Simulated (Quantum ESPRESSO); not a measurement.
## SiC (Moissanite 3C): band edges against volume

How do the gap and the masses of SiC (Moissanite 3C) follow its volume? The cell was relaxed beforehand at this level; its volume lies 0.1 % under that of the starting entry.

Program: Quantum ESPRESSO 7.5. Level of theory: DFT PBEsol, scalar-relativistic, plane waves, GBRV ultrasoft pseudopotentials. Results are calculated unless marked as measured.

## (1) Set-up

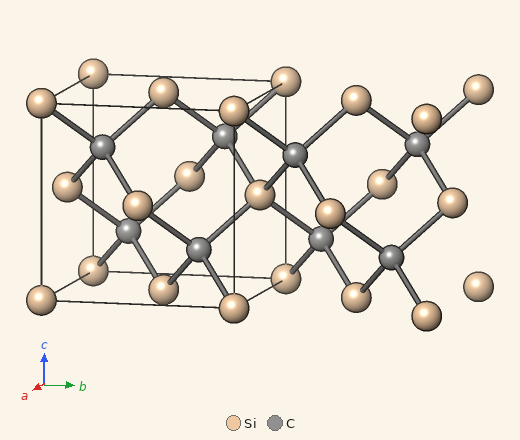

The starting structure, seen slightly off an axis (silicon light orange, carbon grey). 1×2×1 cells are drawn. This picture shows the conventional cell, with its axes. Bonds to atoms that aren't drawn are left out. Some periodic images of atoms are drawn too.

## (2) Ground state

The ground state of the cell from which the strained cells are made.

The input, scf.in:

```
&CONTROL
  calculation = 'scf'
  prefix      = 'x'
  outdir      = './tmp'
  pseudo_dir  = './pseudo'
  tprnfor     = .true.
  tstress     = .true.
/
&SYSTEM
  ibrav       = 0
  nat         = 2
  ntyp        = 2
  ecutwfc     = 45.0
  ecutrho     = 270.0
  occupations = 'fixed'
  nbnd        = 6
/
&ELECTRONS
  conv_thr         = 1.0d-12
  mixing_beta      = 0.7
  electron_maxstep = 100
/
ATOMIC_SPECIES
 Si     28.0850  Si.upf
 C      12.0110  C.upf
CELL_PARAMETERS angstrom
     0.000000000    2.178215265    2.178215265
     2.178215265    0.000000000    2.178215265
     2.178215265    2.178215265    0.000000000
ATOMIC_POSITIONS crystal
 Si     0.000000000   0.000000000   0.000000000
 C      0.750000000   0.750000000   0.750000000
K_POINTS automatic
 8 8 8 0 0 0
```

On the command line:

```console
$ OMP_NUM_THREADS=1 mpirun -n 3 pw.x -nk 3 -in scf.in > scf.out
```

Output:

```text
Program PWSCF v.7.5

     This program is part of the open-source Quantum ESPRESSO suite
     for quantum simulation of materials; please cite
         "P. Giannozzi et al., J. Phys.:Condens. Matter 21 395502 (2009);
         "P. Giannozzi et al., J. Phys.:Condens. Matter 29 465901 (2017);
         "P. Giannozzi et al., J. Chem. Phys. 152 154105 (2020);
     in publications or presentations arising from this work. More details at

     Message from routine setup:
[...]
Total force =     0.000000     Total SCF correction =     0.000000

     Computing stress (Cartesian axis) and pressure

          total   stress  (Ry/bohr**3)                   (kbar)     P=       -0.00
[...]
0.00000000  -0.00000003   0.00000000            0.00       -0.00        0.00
   0.00000000   0.00000000  -0.00000003            0.00        0.00       -0.00

     Writing all to output data dir ./tmp/x.save/ :
     XML data file, charge density, pseudopotentials, collected wavefunctions

   JOB DONE.
[key lines of the parts left out:]
!    total energy              =     -21.07381127 Ry
convergence has been achieved in  12 iterations
```

It took 3.1 s on 3 MPI ranks of Intel Xeon at 2.80GHz (Skylake/Cascade Lake), shared host; peak memory 0.08 GiB; 8.6 s of CPU time.

Numbers from this step:

```yaml
free_energy: -286.7238 eV
energy_per_atom: -143.3619 eV
volume_per_atom: 10.33 Å³
pressure: 0 GPa
gap_on_the_ground_state_mesh: 1.243 eV
```

At this level the gap is 1.24 eV on the k-mesh of the self-consistent run, which can miss the band edges.

## (3) Cell, V/V0 = 1

The unstrained member of the series.

scf.in: that of step 2 with these lines changed.

```diff
@@ -14,7 +14,8 @@
   ecutrho     = 270.0
-  occupations = 'fixed'
-  nbnd        = 6
+  occupations = 'smearing'
+  smearing    = 'gaussian'
+  degauss     = 0.001
 /
 &ELECTRONS
-  conv_thr         = 1.0d-12
+  conv_thr         = 1.0d-10
   mixing_beta      = 0.7
```

Output:

```text
[banner, memory and clock lines left out]
Program PWSCF v.7.5

     Message from routine setup:
     using ibrav=0 with symmetry is DISCOURAGED, use correct ibrav instead

     G-vector sticks info

     bravais-lattice index     =            0
     lattice parameter (alat)  =       5.8212  a.u.
     unit-cell volume          =     139.4855 (a.u.)^3
     number of atoms/cell      =            2
     number of atomic types    =            2
[...]
Total force =     0.000000     Total SCF correction =     0.000000

     Computing stress (Cartesian axis) and pressure

          total   stress  (Ry/bohr**3)                   (kbar)     P=       -0.01
  -0.00000005  -0.00000000   0.00000000           -0.01       -0.00        0.00
  -0.00000000  -0.00000005  -0.00000000           -0.00       -0.01       -0.00
  -0.00000000   0.00000000  -0.00000005           -0.00        0.00       -0.01

     XML data file, charge density, pseudopotentials, collected wavefunctions
[key lines of the parts left out:]
!    total energy              =     -21.07381127 Ry
the Fermi energy is    10.5308 ev
convergence has been achieved in   9 iterations
```

It took 3 s on 3 MPI ranks; peak memory 0.08 GiB; 8.1 s of CPU time.

The pressure is 0.00 GPa.

The run ends at a pressure of 0.00 GPa.

## (4) Band edges, V/V0 = 1

The curvature is taken from levels at small steps around each extremum, in 13 directions and at two step lengths.

The input, bands.in:

```
&CONTROL
  verbosity = 'high'
  calculation = 'bands'
  prefix      = 'x'
  outdir      = './tmp'
  pseudo_dir  = './pseudo'
/
&SYSTEM
  nbnd = 12
  ibrav       = 0
  nat         = 2
  ntyp        = 2
  ecutwfc     = 45.0
  ecutrho     = 270.0
  occupations = 'smearing'
  smearing    = 'gaussian'
  degauss     = 0.001
/
&ELECTRONS
  diago_full_acc = .true.
  diago_thr_init = 1.0d-9
  conv_thr         = 1.0d-10
  mixing_beta      = 0.7
  electron_maxstep = 100
/
ATOMIC_SPECIES
 Si     28.0850  Si.upf
 C      12.0110  C.upf
CELL_PARAMETERS angstrom
     0.000000000    2.178215265    2.178215265
     2.178215265    0.000000000    2.178215265
     2.178215265    2.178215265    0.000000000
ATOMIC_POSITIONS crystal
 Si     0.000000000   0.000000000   0.000000000
 C      0.750000000   0.750000000   0.750000000
K_POINTS crystal
 106
   0.000000000 -0.500000000 -0.500000000 1
   0.000000000 -0.486133051 -0.486133051 1
   0.013866949 -0.500000000 -0.486133051 1
   0.013866949 -0.486133051 -0.500000000 1
   0.009805414 -0.490194586 -0.480389173 1
  -0.009805414 -0.490194586 -0.500000000 1
   0.009805414 -0.480389173 -0.490194586 1
  -0.009805414 -0.500000000 -0.490194586 1
      [... 98 more points cut here ...]
```

On the command line:

```console
$ OMP_NUM_THREADS=1 mpirun -n 3 pw.x -nk 3 -in bands.in > bands.out
```

Output:

```text
[banner, memory and clock lines left out]
Program PWSCF v.7.5

     Atomic positions and unit cell read from directory:
     ./tmp/x.save/

     Message from routine setup:
     using ibrav=0 with symmetry is DISCOURAGED, use correct ibrav instead

     G-vector sticks info

     bravais-lattice index     =            0
     lattice parameter (alat)  =       5.8212  a.u.
     unit-cell volume          =     139.4855 (a.u.)^3
     number of atoms/cell      =            2
     number of atomic types    =            2
     number of electrons       =         8.00
[...]
24.0884  29.3630  31.5509  31.5509

          k =-0.7071 0.0196-0.0000 (   716 PWs)   bands (ev):

    -0.9380   1.5806   6.1846   6.1868  10.6865  13.6423  23.3363  23.3695
    24.0862  29.3225  31.4681  31.6133

          k =-0.7071 0.0000 0.0196 (   716 PWs)   bands (ev):

    -0.9380   1.5806   6.1846   6.1868  10.6865  13.6423  23.3363  23.3695
    24.0862  29.3225  31.4681  31.6133

     [... levels at further points cut ...]
          k = 0.0085-0.0085-0.0085 (   725 PWs)   bands (ev):

    -6.0105   9.3995   9.4142   9.4142  15.6257  16.6608  16.6638  16.6638
    23.8404  23.8404  25.6863  26.5331

     XML data file, pseudopotentials, collected wavefunctions
```

Wall time 4.1 s (3 MPI ranks); peak memory 0.08 GiB.

Principal masses from central differences at 0.008 and 0.03 1/Å; none where several bands meet, where no mass tensor could be fitted or where the gap at the point is too small for a parabola; 0.04 and 0.08 1/Å away from Γ, extrapolated to zero step, since the plane-wave count jumps with k. Band extrema:

| band | point | k1 | k2 | k3 | valleys in the zone | degeneracy | E - E_VBM (eV) | direct gap there (eV) | m1 (m_e) | m2 (m_e) | m3 (m_e) | DOS mass of one valley (m_e) | conductivity mass (m_e) | non-parabolicity (1/eV) |
| --- | --- | --- | --- | --- | --- | --- | --- | --- | --- | --- | --- | --- | --- | --- |
| conduction | X | 0 | 0.5 | 0.5 | 3 | 1 | 1.243 | 4.458 | 0.223 | 0.223 | 0.671 | 0.322 | 0.286 | - |
| valence | Γ | 0 | 0 | 0 | 1 | 3 | 0 | 6.201 | - | - | - | - | - | - |

The gap is 1.243 eV. Spin–orbit coupling, left out, would remix the top valence bands.

## (5) Cell, V/V0 = 0.98

The volume is imposed; shape and ions relax where symmetry leaves them free.

The cell differs from the one that the last finished run ended in (a 3.080 → 3.060 Å, b 3.080 → 3.060 Å, c 3.080 → 3.060 Å).

scf.in: that of step 3 with these lines changed.

```diff
@@ -27,5 +27,5 @@
 CELL_PARAMETERS angstrom
-     0.000000000    2.178215265    2.178215265
-     2.178215265    0.000000000    2.178215265
-     2.178215265    2.178215265    0.000000000
+     0.000000000    2.163595930    2.163595930
+     2.163595930    0.000000000    2.163595930
+     2.163595930    2.163595930    0.000000000
 ATOMIC_POSITIONS crystal
```

On the command line:

```console
$ OMP_NUM_THREADS=1 mpirun -n 3 pw.x -nk 3 -in scf.in > scf.out
```

Output:

```text
[banner, memory and clock lines left out]
Program PWSCF v.7.5

     Message from routine setup:
     using ibrav=0 with symmetry is DISCOURAGED, use correct ibrav instead

     G-vector sticks info

     bravais-lattice index     =            0
     lattice parameter (alat)  =       5.7822  a.u.
     unit-cell volume          =     136.6958 (a.u.)^3
     number of atoms/cell      =            2
     number of atomic types    =            2
[...]
Total force =     0.000000     Total SCF correction =     0.000000

     Computing stress (Cartesian axis) and pressure

          total   stress  (Ry/bohr**3)                   (kbar)     P=       46.60
   0.00031680   0.00000000   0.00000000           46.60        0.00        0.00
   0.00000000   0.00031680   0.00000000            0.00       46.60        0.00
   0.00000000   0.00000000   0.00031680            0.00        0.00       46.60

     XML data file, charge density, pseudopotentials, collected wavefunctions
[key lines of the parts left out:]
!    total energy              =     -21.07335607 Ry
the Fermi energy is     9.9089 ev
convergence has been achieved in   9 iterations
```

The job ended after 2.6 s (3 MPI ranks; peak memory 0.16 GiB).

The pressure is 4.66 GPa.

The run ends at a pressure of 4.66 GPa.

## (6) Band edges, V/V0 = 0.98

The input, bands.in:

```
&CONTROL
  verbosity = 'high'
  calculation = 'bands'
  prefix      = 'x'
  outdir      = './tmp'
  pseudo_dir  = './pseudo'
/
&SYSTEM
  nbnd = 12
  ibrav       = 0
  nat         = 2
  ntyp        = 2
  ecutwfc     = 45.0
  ecutrho     = 270.0
  occupations = 'smearing'
  smearing    = 'gaussian'
  degauss     = 0.001
/
&ELECTRONS
  diago_full_acc = .true.
  diago_thr_init = 1.0d-9
  conv_thr         = 1.0d-10
  mixing_beta      = 0.7
  electron_maxstep = 100
/
ATOMIC_SPECIES
 Si     28.0850  Si.upf
 C      12.0110  C.upf
CELL_PARAMETERS angstrom
     0.000000000    2.163595930    2.163595930
     2.163595930    0.000000000    2.163595930
     2.163595930    2.163595930    0.000000000
ATOMIC_POSITIONS crystal
 Si     0.000000000   0.000000000   0.000000000
 C      0.750000000   0.750000000   0.750000000
K_POINTS crystal
 106
   0.000000000  0.500000000  0.500000000 1
   0.000000000  0.513773879  0.513773879 1
   0.013773879  0.500000000  0.513773879 1
   0.013773879  0.513773879  0.500000000 1
   0.009739604  0.509739604  0.519479207 1
  -0.009739604  0.509739604  0.500000000 1
   0.009739604  0.519479207  0.509739604 1
  -0.009739604  0.500000000  0.509739604 1
      [... 98 more points cut here ...]
```

On the command line:

```console
$ OMP_NUM_THREADS=1 mpirun -n 3 pw.x -nk 3 -in bands.in > bands.out
```

Output:

```text
[banner, memory and clock lines left out]
Program PWSCF v.7.5

     Atomic positions and unit cell read from directory:
     ./tmp/x.save/

     Message from routine setup:
     using ibrav=0 with symmetry is DISCOURAGED, use correct ibrav instead

     G-vector sticks info

     bravais-lattice index     =            0
     lattice parameter (alat)  =       5.7822  a.u.
     unit-cell volume          =     136.6958 (a.u.)^3
     number of atoms/cell      =            2
     number of atomic types    =            2
     number of electrons       =         8.00
[...]
24.6153  29.8272  32.1059  32.1059

          k = 0.7071 0.0195-0.0000 (   692 PWs)   bands (ev):

    -0.7463   1.7703   6.4002   6.4026  10.9239  13.9683  23.8256  23.8593
    24.6128  29.7883  32.0371  32.1671

          k = 0.7071-0.0000 0.0195 (   692 PWs)   bands (ev):

    -0.7463   1.7703   6.4002   6.4026  10.9239  13.9683  23.8256  23.8593
    24.6128  29.7883  32.0371  32.1671

     [... levels at further points cut ...]
          k = 0.0084-0.0084-0.0084 (   719 PWs)   bands (ev):

    -5.9153   9.6553   9.6697   9.6697  16.1154  17.0565  17.0592  17.0592
    24.2155  24.2155  26.2527  26.9544

     XML data file, pseudopotentials, collected wavefunctions
```

Run time: 4.7 s. Hardware: 3 MPI ranks; peak memory 0.16 GiB.

Principal masses from central differences at 0.008 and 0.03 1/Å; none where several bands meet, where no mass tensor could be fitted or where the gap at the point is too small for a parabola; 0.04 and 0.08 1/Å away from Γ, extrapolated to zero step, since the plane-wave count jumps with k. Band extrema:

| band | point | k1 | k2 | k3 | valleys in the zone | degeneracy | E - E_VBM (eV) | direct gap there (eV) | m1 (m_e) | m2 (m_e) | m3 (m_e) | DOS mass of one valley (m_e) | conductivity mass (m_e) | non-parabolicity (1/eV) |
| --- | --- | --- | --- | --- | --- | --- | --- | --- | --- | --- | --- | --- | --- | --- |
| conduction | X | 0 | 0.5 | 0.5 | 3 | 1 | 1.225 | 4.479 | 0.221 | 0.221 | 0.665 | 0.319 | 0.284 | - |
| valence | Γ | 0 | 0 | 0 | 1 | 3 | 0 | 6.436 | - | - | - | - | - | - |

The gap is 1.225 eV, -18 meV against the first member of the series.

## (7) Cell, V/V0 = 1.02

The cell differs from the one that the last finished run ended in (a 3.060 → 3.101 Å, b 3.060 → 3.101 Å, c 3.060 → 3.101 Å).

scf.in: that of step 5 with these lines changed.

```diff
@@ -27,5 +27,5 @@
 CELL_PARAMETERS angstrom
-     0.000000000    2.163595930    2.163595930
-     2.163595930    0.000000000    2.163595930
-     2.163595930    2.163595930    0.000000000
+     0.000000000    2.192640952    2.192640952
+     2.192640952    0.000000000    2.192640952
+     2.192640952    2.192640952    0.000000000
 ATOMIC_POSITIONS crystal
```

On the command line:

```console
$ OMP_NUM_THREADS=1 mpirun -n 3 pw.x -nk 3 -in scf.in > scf.out
```

Output:

```text
[banner, memory and clock lines left out]
Program PWSCF v.7.5

     Message from routine setup:
     using ibrav=0 with symmetry is DISCOURAGED, use correct ibrav instead

     G-vector sticks info

     bravais-lattice index     =            0
     lattice parameter (alat)  =       5.8598  a.u.
     unit-cell volume          =     142.2752 (a.u.)^3
     number of atoms/cell      =            2
     number of atomic types    =            2
[...]
Total force =     0.000000     Total SCF correction =     0.000000

     Computing stress (Cartesian axis) and pressure

          total   stress  (Ry/bohr**3)                   (kbar)     P=      -42.28
  -0.00028741   0.00000000   0.00000000          -42.28        0.00        0.00
   0.00000000  -0.00028741   0.00000000            0.00      -42.28        0.00
   0.00000000   0.00000000  -0.00028741            0.00        0.00      -42.28

     XML data file, charge density, pseudopotentials, collected wavefunctions
[key lines of the parts left out:]
!    total energy              =     -21.07342353 Ry
the Fermi energy is    10.2240 ev
convergence has been achieved in   9 iterations
```

Run time: 2.8 s. Hardware: 3 MPI ranks; peak memory 0.17 GiB; 7.7 s of CPU time.

The pressure is -4.23 GPa.

The run ends at a pressure of -4.23 GPa.

## (8) Band edges, V/V0 = 1.02

The input, bands.in:

```
&CONTROL
  verbosity = 'high'
  calculation = 'bands'
  prefix      = 'x'
  outdir      = './tmp'
  pseudo_dir  = './pseudo'
/
&SYSTEM
  nbnd = 12
  ibrav       = 0
  nat         = 2
  ntyp        = 2
  ecutwfc     = 45.0
  ecutrho     = 270.0
  occupations = 'smearing'
  smearing    = 'gaussian'
  degauss     = 0.001
/
&ELECTRONS
  diago_full_acc = .true.
  diago_thr_init = 1.0d-9
  conv_thr         = 1.0d-10
  mixing_beta      = 0.7
  electron_maxstep = 100
/
ATOMIC_SPECIES
 Si     28.0850  Si.upf
 C      12.0110  C.upf
CELL_PARAMETERS angstrom
     0.000000000    2.192640952    2.192640952
     2.192640952    0.000000000    2.192640952
     2.192640952    2.192640952    0.000000000
ATOMIC_POSITIONS crystal
 Si     0.000000000   0.000000000   0.000000000
 C      0.750000000   0.750000000   0.750000000
K_POINTS crystal
 106
   0.000000000  0.500000000  0.500000000 1
   0.000000000  0.513958786  0.513958786 1
   0.013958786  0.500000000  0.513958786 1
   0.013958786  0.513958786  0.500000000 1
   0.009870352  0.509870352  0.519740704 1
  -0.009870352  0.509870352  0.500000000 1
   0.009870352  0.519740704  0.509870352 1
  -0.009870352  0.500000000  0.509870352 1
      [... 98 more points cut here ...]
```

On the command line:

```console
$ OMP_NUM_THREADS=1 mpirun -n 3 pw.x -nk 3 -in bands.in > bands.out
```

Output:

```text
[banner, memory and clock lines left out]
Program PWSCF v.7.5

     Atomic positions and unit cell read from directory:
     ./tmp/x.save/

     Message from routine setup:
     using ibrav=0 with symmetry is DISCOURAGED, use correct ibrav instead

     G-vector sticks info

     bravais-lattice index     =            0
     lattice parameter (alat)  =       5.8598  a.u.
     unit-cell volume          =     142.2752 (a.u.)^3
     number of atoms/cell      =            2
     number of atomic types    =            2
     number of electrons       =         8.00
[...]
23.5811  28.9143  31.0163  31.0163

          k = 0.7071 0.0197 0.0000 (   732 PWs)   bands (ev):

    -1.1228   1.3970   5.9768   5.9790  10.4569  13.3275  22.8623  22.8952
    23.5791  28.8723  30.9127  31.0798

          k = 0.7071 0.0000 0.0197 (   732 PWs)   bands (ev):

    -1.1228   1.3970   5.9768   5.9790  10.4569  13.3275  22.8623  22.8952
    23.5791  28.8723  30.9127  31.0798

     [... levels at further points cut ...]
          k = 0.0085-0.0085-0.0085 (   725 PWs)   bands (ev):

    -6.1020   9.1525   9.1674   9.1674  15.1502  16.2794  16.2826  16.2826
    23.4779  23.4779  25.1380  26.1269

     XML data file, pseudopotentials, collected wavefunctions
```

Wall time 4.7 s (3 MPI ranks); peak memory 0.17 GiB; 13 s of CPU time.

Principal masses from central differences at 0.008 and 0.03 1/Å; none where several bands meet, where no mass tensor could be fitted or where the gap at the point is too small for a parabola; 0.04 and 0.08 1/Å away from Γ, extrapolated to zero step, since the plane-wave count jumps with k. Band extrema:

| band | point | k1 | k2 | k3 | valleys in the zone | degeneracy | E - E_VBM (eV) | direct gap there (eV) | m1 (m_e) | m2 (m_e) | m3 (m_e) | DOS mass of one valley (m_e) | conductivity mass (m_e) | non-parabolicity (1/eV) |
| --- | --- | --- | --- | --- | --- | --- | --- | --- | --- | --- | --- | --- | --- | --- |
| conduction | X | 0 | 0.5 | 0.5 | 3 | 1 | 1.26 | 4.437 | 0.224 | 0.224 | 0.677 | 0.324 | 0.288 | - |
| valence | Γ | 0 | 0 | 0 | 1 | 3 | 0 | 5.972 | - | - | - | - | - | - |

The gap is 1.260 eV, +17 meV against the first member of the series.

## (9) Cell, V/V0 = 0.96

The cell differs from the one that the last finished run ended in (a 3.101 → 3.039 Å, b 3.101 → 3.039 Å, c 3.101 → 3.039 Å).

scf.in: that of step 7 with these lines changed.

```diff
@@ -27,5 +27,5 @@
 CELL_PARAMETERS angstrom
-     0.000000000    2.192640952    2.192640952
-     2.192640952    0.000000000    2.192640952
-     2.192640952    2.192640952    0.000000000
+     0.000000000    2.148776315    2.148776315
+     2.148776315    0.000000000    2.148776315
+     2.148776315    2.148776315    0.000000000
 ATOMIC_POSITIONS crystal
```

On the command line:

```console
$ OMP_NUM_THREADS=1 mpirun -n 3 pw.x -nk 3 -in scf.in > scf.out
```

Output:

```text
[banner, memory and clock lines left out]
Program PWSCF v.7.5

     Message from routine setup:
     using ibrav=0 with symmetry is DISCOURAGED, use correct ibrav instead

     G-vector sticks info

     bravais-lattice index     =            0
     lattice parameter (alat)  =       5.7426  a.u.
     unit-cell volume          =     133.9061 (a.u.)^3
     number of atoms/cell      =            2
     number of atomic types    =            2
[...]
Total force =     0.000000     Total SCF correction =     0.000000

     Computing stress (Cartesian axis) and pressure

          total   stress  (Ry/bohr**3)                   (kbar)     P=       97.99
   0.00066611   0.00000000  -0.00000000           97.99        0.00       -0.00
   0.00000000   0.00066611   0.00000000            0.00       97.99        0.00
  -0.00000000   0.00000000   0.00066611           -0.00        0.00       97.99

     XML data file, charge density, pseudopotentials, collected wavefunctions
[key lines of the parts left out:]
!    total energy              =     -21.07197058 Ry
the Fermi energy is    10.2240 ev
convergence has been achieved in   9 iterations
```

Run time: 3.2 s. Hardware: 3 MPI ranks; peak memory 0.17 GiB.

The pressure is 9.80 GPa.

The run ends at a pressure of 9.80 GPa.

[end of part 1 of 3]

[Launcher and loader lines and one remark on files are left out of these logs.]

[Logs are printed without paths, hosts, clocks, repeated set-up lines and the standing remarks that a program may print on its own settings, such as how far it seeks lower states.]

[Hosts, paths, dates, database ids (printed as entryN), source tags and the programs' standing remarks are cut or masked in the printed files.]
